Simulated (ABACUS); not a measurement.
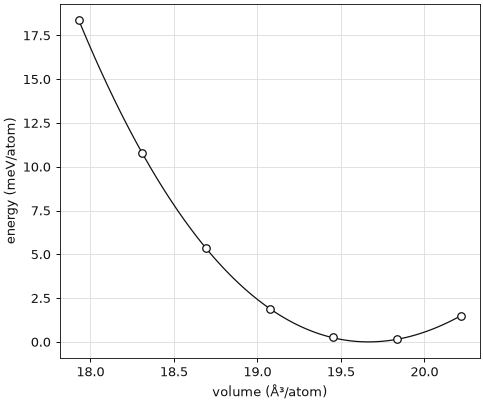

The figure shows the energy against volume for KF, space group Fm-3m (No. 225).

Structure:
```
K F
1.0
     0.00000    2.67185    2.67185
     2.67185    0.00000    2.67185
     2.67185    2.67185    0.00000
K F
1 1
Direct
  0.00000 0.00000 0.00000
  0.50000 0.50000 0.50000
```

Calculation (ABACUS 3.10.1): DFT in plane waves or numerical atomic orbitals with pseudopotentials, no spin polarisation; energies at scaled volumes of the given cell, shape and fractions fixed, counted from the fit's minimum, third-order Birch-Murnaghan fit. Level: PBE.

k mesh 9×9×9; occupations Fermi–Dirac; smearing width 0.05 eV; potentials PseudoDojo NC SR 0.4.1 PBE standard; wave cutoff 1361 eV; density cutoff 5442 eV; program settings basis DZP.

This calculation gives: equilibrium volume 19.66 Å³/atom and bulk modulus 32.4 GPa.

Now F is replaced by Br on all its sites, which gives KBr in the same structure. The second calculation uses k mesh 6×6×6. What happens?

The equilibrium volume rises from 19.66 to 37.22 Å³/atom (+89 %) and the bulk modulus falls from 32.4 to 15.0 GPa (−54 %).

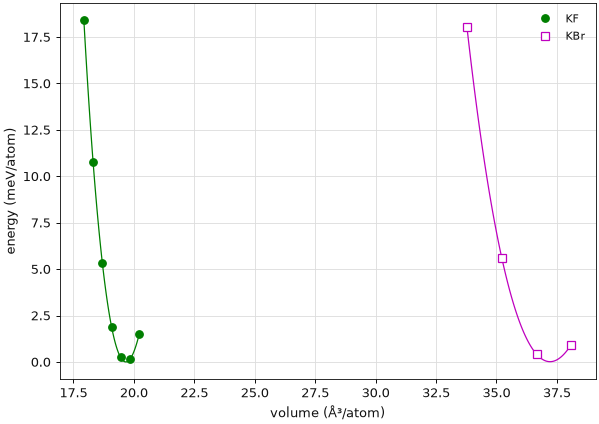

The two results together.

For both, limits of the calculation: home made orbitals.

V0 and the bulk modulus come from third-order Birch–Murnaghan fits.

Cost: 13 timed runs behind this (PBE equation of state; inputs of 2 atoms) took 4.5 to 37 s of wall time each (median 5.2 s), on 4 MPI ranks of Intel Xeon Platinum 8488C (Sapphire Rapids) or Intel Xeon Platinum 8581C (Emerald Rapids). Launch command: `OMP_NUM_THREADS=1 mpirun -np 4 abacus > log`. The hosts were shared, so the times are rough.
